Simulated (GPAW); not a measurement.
Consider ScHO2 (R-3m).

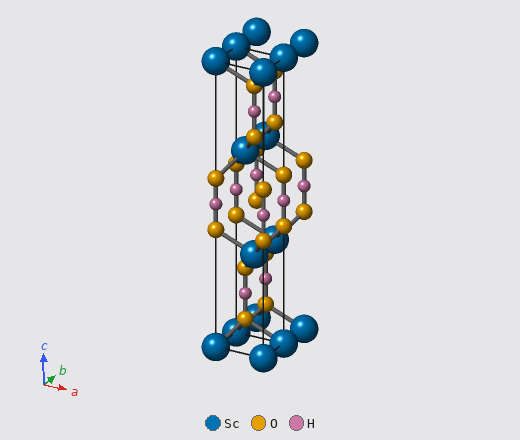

The structure (scandium blue, oxygen orange, hydrogen pink). Bonds to atoms that aren't drawn are left out. 1×2×1 conventional cells are drawn. Some periodic images of atoms are drawn too.

```
Sc O H
1.0
     1.61659    0.93334    4.53092
    -1.61659    0.93334    4.53092
     0.00000   -1.86668    4.53092
Sc O H
1 2 1
Direct
  0.00000 0.00000 0.00000
  0.41030 0.41030 0.41030
  0.58970 0.58970 0.58970
  0.50000 0.50000 0.50000
```

Absorber: atom 2, with 1 H at 1.22 Å and 3 Sc at 2.14 Å (distorted tetrahedral, site symmetry 3m). Method: GPAW, LDA, full core hole (charged cell), 16-atom cell with 5.9 Å between holes, 5×5×5 k points, dipole transitions, Gaussian full width 0.9 eV up to 4 eV, rising linearly to 3.5 eV at 25 eV.

Question: What does the O K edge look like?

Main maxima up to 24 eV above the zero (height): 1.0 eV (1.35), 3.2 eV (2.25), 5.8 eV (1.37), 8.9 eV (2.00) and 15.4 eV (0.73). A K edge sees empty p states; the first features are O p mixed into the empty d states of the Sc neighbours, and the broad ones above probably into the cations' higher empty bands. The total-energy difference plus the lowest empty eigenvalue puts the zero at 535.48 eV. One term is added: -8.83 eV, since the hole is spin-paired here and a spin-polarised one costs that much less in the free atom (computed apart). The photon energy is then 526.65 eV. The functional and the charged cell's background leave an error in such absolute values: in the free atom LDA prices this hole 4.1 eV below PBE (computed apart), and PBE is itself good to a few eV.

The O K spectrum (energy from the lowest empty level; intensity scaled to a mean of 1 over the first 20 eV; polarised curves are means over the symmetry-equivalent atoms):

```
E (eV)  isotropic  ε ⊥ c  ε ∥ c
  -2.0       0.00   0.00   0.00
  -0.5       0.08   0.06   0.12
   1.0       1.35   1.45   1.16
   2.5       0.88   0.88   0.87
   4.0       0.62   0.71   0.43
   5.5       1.28   1.26   1.32
   7.0       1.21   1.10   1.42
   8.5       1.85   0.78   3.99
  10.0       1.46   0.89   2.59
  11.5       1.07   1.06   1.10
  13.0       0.71   0.75   0.63
  14.5       0.67   0.76   0.50
  16.0       0.70   0.79   0.51
  17.5       0.45   0.43   0.49
  19.0       0.49   0.52   0.42
  20.5       0.62   0.72   0.42
  22.0       0.62   0.71   0.45
  23.5       0.65   0.77   0.42
  25.0       0.71   0.88   0.39
  26.5       0.86   1.07   0.43
  28.0       1.02   1.27   0.53
  29.5       1.01   1.18   0.69
  31.0       0.87   0.86   0.89
```

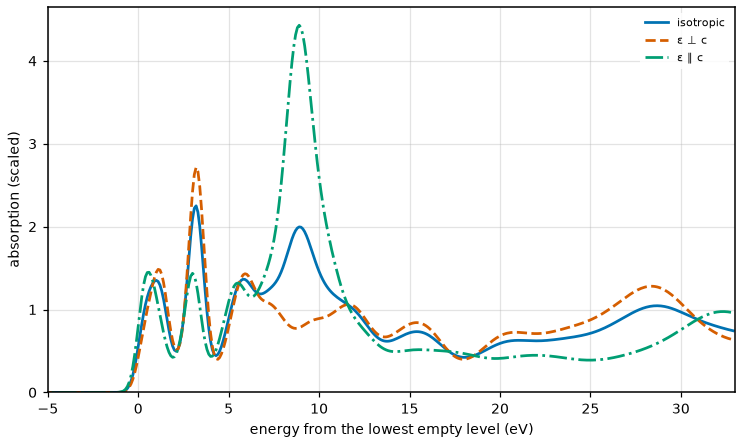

The O K edge.

The holes are only 5.9 Å apart, so the shape is probably not converged with cell size; no larger cell was run here. The mesh is coarse (0.24 Å⁻¹ between points), so small maxima may be mesh ripples. The structure is a computed Materials Project entry and may be a hypothetical form.

Run times and hardware (GPAW, LDA, ScHO2, cutoff 500 eV), all on 4 MPI ranks of AMD EPYC 7R13 (Zen 3), shared host:

| run | atoms | k-mesh | spectrum's k-mesh | empty bands | core hole | wall time |
| --- | --- | --- | --- | --- | --- | --- |
| SCF | 4 | 9×9×9 | – | – | – | 42 s |
| core-level spectrum | 16 | 4×4×4 | 5×5×5 | 120 | FCH | 2.3 min |

[Banner, clock and machine lines of the logs are left out without a mark of their own.]

[Logs are printed without paths, hosts, clocks, repeated set-up lines and the standing remarks that a program may print on its own settings, such as how far it seeks lower states.]

[Hosts, paths, dates, database ids (printed as entryN), source tags and the programs' standing remarks are cut or masked in the printed files.]

[Lists of maxima count a maximum above −3 eV only where it reaches 4 % of the highest in the window and stands out from its surroundings by 2 % of it (1.5 % where it reaches 55 %); shoulders and weaker maxima are passed over, and of the rest the first, up to two pre-edge ones and the few strongest are named.]
